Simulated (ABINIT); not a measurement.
# A GW run on In2S3 (R-3c) in ABINIT, with inputs changed

Aim: change inputs of a GW run on In2S3 (R-3c) and see what moves.

Calculated with ABINIT 10.8.3; PBEsol and many-body steps on it, plane waves.

**1. Starting point**

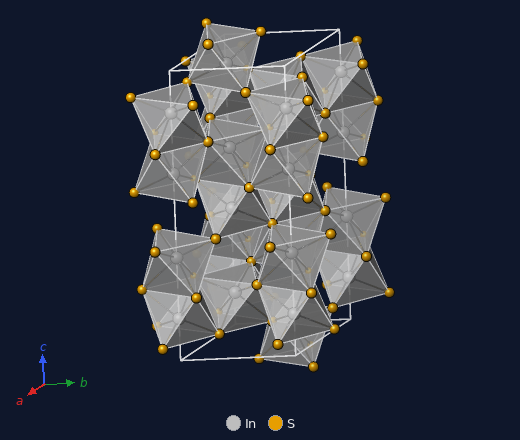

Start, viewed slightly off an axis; indium light grey, sulfur orange. This picture shows the conventional cell, with its axes. Some periodic images of atoms are drawn too.

Coordinates:

```cif
data_structure
_symmetry_space_group_name_H-M 'R-3c:H'
_symmetry_Int_Tables_number 167
_cell_length_a 6.5610
_cell_length_b 6.5610
_cell_length_c 17.5700
_cell_angle_alpha 90.000
_cell_angle_beta 90.000
_cell_angle_gamma 120.000
_cell_volume 655.00
loop_
_atom_site_label
_atom_site_type_symbol
_atom_site_symmetry_multiplicity
_atom_site_Wyckoff_symbol
_atom_site_fract_x
_atom_site_fract_y
_atom_site_fract_z
_atom_site_occupancy
In1 In 12 c 0.66667 0.33333 0.18833 1
S1 S 18 e 0.64333 0.66667 0.41667 1
```

The cell and positions come from the Crystallography Open Database and are kept as given unless a step says otherwise.

**2. Screening, 2×2×2 mesh, 346 bands, screening to 152.4 eV**

This step: ABINIT 10.8.3; RPA screening on PBEsol, plane waves, norm-conserving pseudopotentials.

The RPA dielectric matrix is built and inverted for each q.

run.abi reads:

```
acell 3*1.0 Angstrom
rprim 
  3.280500000020 1.893997558088 5.856666666700
  -3.280500000020 1.893997558088 5.856666666700
  0.000000000000 -3.787995116177 5.856666666700
ntypat 2
znucl 49 16
natom 10
typat 1 1 1 1 2 2 2 2 2 2
xred 
  0.355000000000 0.355000000000 0.355000000000
  0.145000000000 0.145000000000 0.145000000000
  0.645000000000 0.645000000000 0.645000000000
  0.855000000000 0.855000000000 0.855000000000
  0.560000000000 0.940000000000 0.250000000000
  0.250000000000 0.560000000000 0.940000000000
  0.940000000000 0.250000000000 0.560000000000
  0.440000000000 0.060000000000 0.750000000000
  0.750000000000 0.440000000000 0.060000000000
  0.060000000000 0.750000000000 0.440000000000
pp_dirpath "pseudos"
pseudos "In.upf, S.upf"
ecut 31
ngkpt 2 2 2
nshiftk 1
shiftk 0 0 0
kptopt 1
chksymbreak 0
istwfk *1
occopt 1
irdwfk 1
optdriver 3
nband 346
ecuteps 5.6
inclvkb 2
awtr 1
symchi 1
indata_prefix "in"
outdata_prefix "out"
tmpdata_prefix "tmp"
```

On the command line:

```
> OMP_NUM_THREADS=1 mpirun -n 8 abinit run.abi > log
```

The program printed:

```text
.Version 10.8.3 of ABINIT. v10.8.2 released Aug 2026.

 Symmetries : space group R-3 c (#167); Bravais hR (rhombohedral)
[... echo of the input left out ...]
== DATASET  1 ==================================================================
-   mpi_nproc: 8, omp_nthreads: 1 (-1 if OMP is not activated)

--- !DatasetInfo
iteration_state: {dtset: 1, }
dimensions: {natom: 10, nkpt: 4, mband: 346, nsppol: 1, nspinor: 1, nspden: 1, mpw: 12219, }
cutoff_energies: {ecut:  31.0, pawecutdg:  -1.0, }
electrons: {nelect:   8.80000000E+01, charge:   0.00000000E+00, occopt:   1.00000000E+00, tsmear:   1.00000000E-02, }

 SCREENING: Calculation of the susceptibility and dielectric matrices

 Based on a program developped by R.W. Godby, V. Olevano, G. Onida, and L. Reining.
 Incorporated in ABINIT by V. Olevano, G.-M. Rignanese, and M. Torrent.
.Using double precision arithmetic ; gwpc =  8

[... cell and pseudopotentials left out ...]
--------------------------------------------------------------------------------

 ==== K-mesh for the wavefunctions ====
 Number of points in the irreducible wedge :     4
[... list of points left out ...]
 Together with 12 symmetry operations and time-reversal symmetry
 yields     8 points in the full Brillouin Zone.

 ==== Q-mesh for the screening function ====
 Number of points in the irreducible wedge :     4
[... list of points left out ...]
 Together with 12 symmetry operations and time-reversal symmetry
 yields     8 points in the full Brillouin Zone.

 setmesh: FFT mesh size selected  =    48x   48x   48
          total number of points  =       110592

 vcoul_init : cutoff-mode = AUXILIARY_FUNCTION
 q-points for optical limit:   1
     1)      0.000010    0.000020    0.000030

- screening: taking advantage of time-reversal symmetry
- Maximum band index for partially occupied states nbvw = 44
- Remaining bands to be divided among processors   nbcw = 302
- Number of bands treated by each node ~37

 Number of electrons calculated from density =   88.0000; Expected =   88.0000
 average of density, n =  0.059726
 r_s =    1.5870
 omega_plasma =   23.5743 [eV]

 calculating chi0 at frequencies [eV] :
  1    0.000000E+00    0.000000E+00
  2    0.000000E+00    2.357426E+01

--------------------------------------------------------------------------------
  q-point number  1        q = ( 0.000000, 0.000000, 0.000000) [r.l.u.]
--------------------------------------------------------------------------------
[... chi0 elements left out ...]
 For q-point:  0.000010 0.000020 0.000030
  dielectric constant =  41.6978
  dielectric constant without local fields =  43.8355

  Average fulfillment of the sum rule on Im[epsilon] for q-point    1 :     79.30  [%]
[... wings left out ...]
  q-point number  2        q = ( 0.500000, 0.000000, 0.000000) [r.l.u.]
--------------------------------------------------------------------------------
[... chi0 elements left out ...]
  Average fulfillment of the sum rule on Im[epsilon] for q-point    2 :     85.22  [%]

 [... 2 further q-points ...]
```

Wall time 2.5 min (8 MPI ranks of AMD EPYC 9R45, shared host); peak memory 6.7 GiB; 20 min of CPU time.

This step gave:

```yaml
eps_infinity_with_local_fields_on_this_mesh_along_the_program_s_q_direction: 41.70
the_same_without_local_fields: 43.84
plasma_frequency: 23.57 eV
plane_waves_in_the_screening_matrix: 941
```

Local fields lower ε∞ by 5 %. On a Γ-centred mesh this coarse the value itself is usually too large, while a short band sum pulls it down.

**3. Base**

The self-energy is evaluated for the states that the input lists, and the levels follow from it, in one-shot runs by the linearised quasiparticle equation.

This step: G0W0 on PBEsol, plane waves, norm-conserving pseudopotentials.

Changes to run.abi since step 2:

```diff
@@ -31,8 +31,17 @@
 irdwfk 1
-optdriver 3
+optdriver 4
 nband 346
+gwcalctyp 0
+ecutsigx 31
+symsigma 1
+nkptgw 2
+kptgw 
+  0.5000000000 0.0000000000 0.0000000000
+  0.0000000000 0.0000000000 0.0000000000
+bdgw 
+  43 46
+  43 46
 ecuteps 5.6
-inclvkb 2
-awtr 1
-symchi 1
+irdscr 1
+ppmodel 1
 indata_prefix "in"
```

The program printed:

```text
.Version 10.8.3 of ABINIT. v10.8.2 released Aug 2026.

 Symmetries : space group R-3 c (#167); Bravais hR (rhombohedral)
[... echo of the input left out ...]
== DATASET  1 ==================================================================
-   mpi_nproc: 8, omp_nthreads: 1 (-1 if OMP is not activated)

--- !DatasetInfo
iteration_state: {dtset: 1, }
dimensions: {natom: 10, nkpt: 4, mband: 346, nsppol: 1, nspinor: 1, nspden: 1, mpw: 12219, }
cutoff_energies: {ecut:  31.0, pawecutdg:  -1.0, }
electrons: {nelect:   8.80000000E+01, charge:   0.00000000E+00, occopt:   1.00000000E+00, tsmear:   1.00000000E-02, }

 SIGMA: Calculation of the GW corrections

 Based on a program developped by R.W. Godby, V. Olevano, G. Onida, and L. Reining.
 Incorporated in ABINIT by V. Olevano, G.-M. Rignanese, and M. Torrent.
.Using double precision arithmetic ; gwpc =  8

[... cell and pseudopotentials left out ...]
--------------------------------------------------------------------------------

 ==== K-mesh for the wavefunctions ====
 Number of points in the irreducible wedge :     4
[... list of points left out ...]
 Together with 12 symmetry operations and time-reversal symmetry
 yields     8 points in the full Brillouin Zone.

 ==== Q-mesh for screening function ====
 Number of points in the irreducible wedge :     4
[... list of points left out ...]
 Together with 12 symmetry operations and time-reversal symmetry
 yields     8 points in the full Brillouin Zone.

 vcoul_init : cutoff-mode = AUXILIARY_FUNCTION
 q-points for optical limit:   1
     1)      0.000010    0.000020    0.000030
 setmesh: FFT mesh size selected  =    72x   72x   72
          total number of points  =       373248

 Number of electrons calculated from density =   88.0000; Expected =   88.0000
 average of density, n =  0.059726
 r_s =    1.5870
 omega_plasma =   23.5743 [eV]

 === KS Band Gaps ===
  >>>> For spin  1
   Minimum direct gap =   0.6855 [eV], located at k-point      :   0.0000  0.0000  0.0000
   Fundamental gap    =   0.6104 [eV], Top of valence bands at :   0.5000  0.0000  0.0000
                                       Bottom of conduction at :   0.0000  0.0000  0.0000
 SIGMA fundamental parameters:
 PLASMON POLE MODEL  1
 number of plane-waves for SigmaX                12219
 number of plane-waves for SigmaC and W            941
 number of plane-waves for wavefunctions         12219
 number of bands                                   346
 number of independent spin polarizations            1
 number of spinorial components                      1
 number of k-points in IBZ                           4
 number of q-points in IBZ                           4
 number of symmetry operations                      12
 number of k-points in BZ                            8
 number of q-points in BZ                            8
 number of frequencies for dSigma/dE                 9
 frequency step for dSigma/dE [eV]                0.25
 number of omega for Sigma on real axis              0
 max omega for Sigma on real axis  [eV]           0.00
 zcut for avoiding poles [eV]                     0.10

 EPSILON^-1 parameters (SCR file):
 dimension of the eps^-1 matrix on file            941
 dimension of the eps^-1 matrix used               941
 number of plane-waves for wavefunctions         12219
 number of bands                                   346
 number of q-points in IBZ                           4
 number of frequencies                               2
 number of real frequencies                          1
 number of imag frequencies                          1

 matrix elements of self-energy operator (all in [eV])

 Perturbative Calculation

--- !SelfEnergy_ee
iteration_state: {dtset: 1, }
kpoint     : [   0.500,    0.000,    0.000, ]
spin       : 1
KS_gap     :    2.398
QP_gap     :    2.855
Delta_QP_KS:    0.457
data: !SigmaeeData |
     Band     E0 <VxcDFT>   SigX SigC(E0)      Z dSigC/dE  Sig(E)    E-E0       E
       43   4.173 -13.255 -15.488   2.080   0.770  -0.299 -13.372  -0.118   4.055
       44   4.173 -13.255 -15.488   2.080   0.770  -0.299 -13.372  -0.118   4.055
       45   6.570 -12.226  -8.492  -3.305   0.793  -0.262 -11.886   0.339   6.910
       46   6.570 -12.226  -8.492  -3.305   0.793  -0.262 -11.886   0.339   6.910

--- !SelfEnergy_ee
iteration_state: {dtset: 1, }
kpoint     : [   0.000,    0.000,    0.000, ]
spin       : 1
KS_gap     :    0.685
QP_gap     :    1.213
Delta_QP_KS:    0.528
data: !SigmaeeData |
     Band     E0 <VxcDFT>   SigX SigC(E0)      Z dSigC/dE  Sig(E)    E-E0       E
       43   4.098 -13.116 -15.484   2.139   0.769  -0.301 -13.292  -0.176   3.921
       44   4.098 -13.116 -15.484   2.139   0.769  -0.301 -13.292  -0.176   3.921
       45   4.783 -12.975  -9.150  -3.383   0.795  -0.257 -12.624   0.351   5.135
       46   6.558 -12.534  -9.099  -3.079   0.786  -0.272 -12.254   0.280   6.838

== END DATASET(S) ==============================================================
================================================================================

 -outvars: echo values of variables after computation  --------
           etotal      0.0000000000E+00
            nband         346
             nkpt           4
          spgroup         167
 [... the other variables as echoed above ...]

 Calculation completed.
```

Elapsed: 52 s, on 8 MPI ranks; peak memory 5.6 GiB; 6.9 min of CPU time.

This step gave:

| Item | Value |
| --- | --- |
| G0W0 gap on the points computed | 1.08 eV |
| starting gap on the mesh | 0.6106 eV |
| k of the valence top | 0.5, 0, 0 |
| k of the conduction bottom | 0, 0, 0 |
| Z at the valence top | 0.77 |
| Z at the conduction bottom | 0.795 |
| least direct G0W0 gap on the computed points | 1.214 eV |

The gap on the mesh goes from 0.61 eV to 1.08 eV, a correction of +0.47 eV.

**4. Coulomb singularity**

Changes to run.abi since step 3:

```diff
@@ -46,2 +46,3 @@
 ppmodel 1
+gw_icutcoul 0
 indata_prefix "in"
```

The program printed:

```text
.Version 10.8.3 of ABINIT. v10.8.2 released Aug 2026.

 Symmetries : space group R-3 c (#167); Bravais hR (rhombohedral)
[... echo of the input left out ...]
== DATASET  1 ==================================================================
-   mpi_nproc: 8, omp_nthreads: 1 (-1 if OMP is not activated)

--- !DatasetInfo
iteration_state: {dtset: 1, }
dimensions: {natom: 10, nkpt: 4, mband: 346, nsppol: 1, nspinor: 1, nspden: 1, mpw: 12219, }
cutoff_energies: {ecut:  31.0, pawecutdg:  -1.0, }
electrons: {nelect:   8.80000000E+01, charge:   0.00000000E+00, occopt:   1.00000000E+00, tsmear:   1.00000000E-02, }

 SIGMA: Calculation of the GW corrections

 Based on a program developped by R.W. Godby, V. Olevano, G. Onida, and L. Reining.
 Incorporated in ABINIT by V. Olevano, G.-M. Rignanese, and M. Torrent.
.Using double precision arithmetic ; gwpc =  8

[... cell and pseudopotentials left out ...]
--------------------------------------------------------------------------------

 ==== K-mesh for the wavefunctions ====
 Number of points in the irreducible wedge :     4
[... list of points left out ...]
 Together with 12 symmetry operations and time-reversal symmetry
 yields     8 points in the full Brillouin Zone.

 ==== Q-mesh for screening function ====
 Number of points in the irreducible wedge :     4
[... list of points left out ...]
 Together with 12 symmetry operations and time-reversal symmetry
 yields     8 points in the full Brillouin Zone.

 === Spherical cutoff ===

  Cutoff radius .........    14.1180 [Bohr]
  Volume of the sphere ..   11787.12 [Bohr^3]
 q-points for optical limit:   1
     1)      0.000010    0.000020    0.000030
 setmesh: FFT mesh size selected  =    72x   72x   72
          total number of points  =       373248

[...]
number of omega for Sigma on real axis              0
 max omega for Sigma on real axis  [eV]           0.00
 zcut for avoiding poles [eV]                     0.10

 EPSILON^-1 parameters (SCR file):
 dimension of the eps^-1 matrix on file            941
 dimension of the eps^-1 matrix used               941
 number of plane-waves for wavefunctions         12219
 number of bands                                   346
 number of q-points in IBZ                           4
 number of frequencies                               2
 number of real frequencies                          1
 number of imag frequencies                          1

 matrix elements of self-energy operator (all in [eV])

 Perturbative Calculation

--- !SelfEnergy_ee
iteration_state: {dtset: 1, }
kpoint     : [   0.500,    0.000,    0.000, ]
spin       : 1
KS_gap     :    2.398
QP_gap     :    2.871
Delta_QP_KS:    0.474
data: !SigmaeeData |
     Band     E0 <VxcDFT>   SigX SigC(E0)      Z dSigC/dE  Sig(E)    E-E0       E
       43   4.173 -13.255 -15.969   2.273   0.769  -0.301 -13.594  -0.339   3.834
       44   4.173 -13.255 -15.969   2.273   0.769  -0.301 -13.594  -0.339   3.834
       45   6.570 -12.226  -8.629  -3.426   0.789  -0.268 -12.091   0.135   6.705
[...]
--- !SelfEnergy_ee
iteration_state: {dtset: 1, }
kpoint     : [   0.000,    0.000,    0.000, ]
spin       : 1
KS_gap     :    0.685
QP_gap     :    1.250
Delta_QP_KS:    0.565
data: !SigmaeeData |
     Band     E0 <VxcDFT>   SigX SigC(E0)      Z dSigC/dE  Sig(E)    E-E0       E
[...]
45   4.783 -12.975  -9.321  -3.450   0.792  -0.262 -12.813   0.162   4.945
       46   6.558 -12.534  -9.152  -3.257   0.783  -0.278 -12.437   0.097   6.655

== END DATASET(S) ==============================================================
================================================================================

 -outvars: echo values of variables after computation  --------
           etotal      0.0000000000E+00
            nband         346
             nkpt           4
          spgroup         167
 [... the other variables as echoed above ...]

 Calculation completed.
```

Run time: 51 s. Hardware: 8 MPI ranks; peak memory 5.6 GiB.

This step gave:

```
G0W0 gap on the points computed              : 1.111 eV
starting gap on the mesh                     : 0.6106 eV
k of the valence top                         : 0.5, 0, 0
k of the conduction bottom                   : 0, 0, 0
Z at the valence top                         : 0.769
Z at the conduction bottom                   : 0.792
least direct G0W0 gap on the computed points : 1.250 eV
```

Against G0W0 in ABINIT (2×2×2 mesh, 346 bands, screening to 152.4 eV, Godby-Needs plasmon pole), the gap moves by +0.031 eV.

**5. The runs together**

Times are wall times on 8 MPI ranks of AMD EPYC 9R45, shared host, good to a factor of about two. A run's time includes the screening step that it read.

| run | mesh | bands | screening cutoff (eV) | DFT gap (eV) | gap on the mesh (eV) | direct (eV) | ε∞ used | time |
| --- | --- | --- | --- | --- | --- | --- | --- | --- |
| base | 2×2×2 | 346 | 152.4 | 0.611 | 1.080 | 1.214 | 41.70 | 3.3 min |
| Coulomb singularity | 2×2×2 | 346 | 152.4 | 0.611 | 1.111 | 1.250 | 41.70 | 3.3 min |

**6. Outcome**

| Property | Result |
| --- | --- |
| base | 1.080 eV |
| Coulomb singularity | 1.111 eV |
| known limits | not at the basis limit; exchange with frozen shells missing; mesh may overstate the screening; no spin-orbit coupling; coarse k mesh |

**Reading.** Coulomb singularity: +0.031 eV against base (keys changed: gw_icutcoul). Bands and cutoff are finite, so the gap is not at the basis limit. The miss can reach some tenths of an eV and take either sign; the mesh is an error of its own. In the G0W0 runs levels were corrected at 2 k points alone, so a gap called «on the mesh» is the least over those, and an edge elsewhere would be missed. The 2×2×2 mesh is coarse for this cell, which bears on the long-range parts of exchange and screening. The norm-conserving file of at least one element keeps a d shell over frozen s and p shells of the same row. Exchange with those shells is missing from the self-energy, an error of 0.3 to 0.9 eV in cases checked, whose sign depends on which edge lies on those atoms. The RPA ε∞ on this mesh reaches over 25; with a narrow direct gap a coarse mesh can overstate it, and the correction is then too small. The many-body steps are scalar-relativistic: spin-orbit coupling is not in them.

[Paths, hosts, dates, memory and timing lines, banners, echoed tables and standing remarks are left out of the program output.]

[Logs are printed without paths, hosts, clocks, repeated set-up lines and the standing remarks that a program may print on its own settings, such as how far it seeks lower states.]

[Runs of the session that timed out or met a known fault of the program may be left out.]

[Hosts, paths, dates, database ids (printed as entryN), source tags and the programs' standing remarks are cut or masked in the printed files.]

[G0W0 gaps are taken among the corrected bands and points alone; a level outside them can change the order at an edge.]

[Where the unnamed code stands beside ABINIT at settings called matched, ABINIT's density can come from a denser mesh and the files from another edition; pairs whose starting gaps differed by over 0.03 eV were left out, so agreement reads better than it is.]
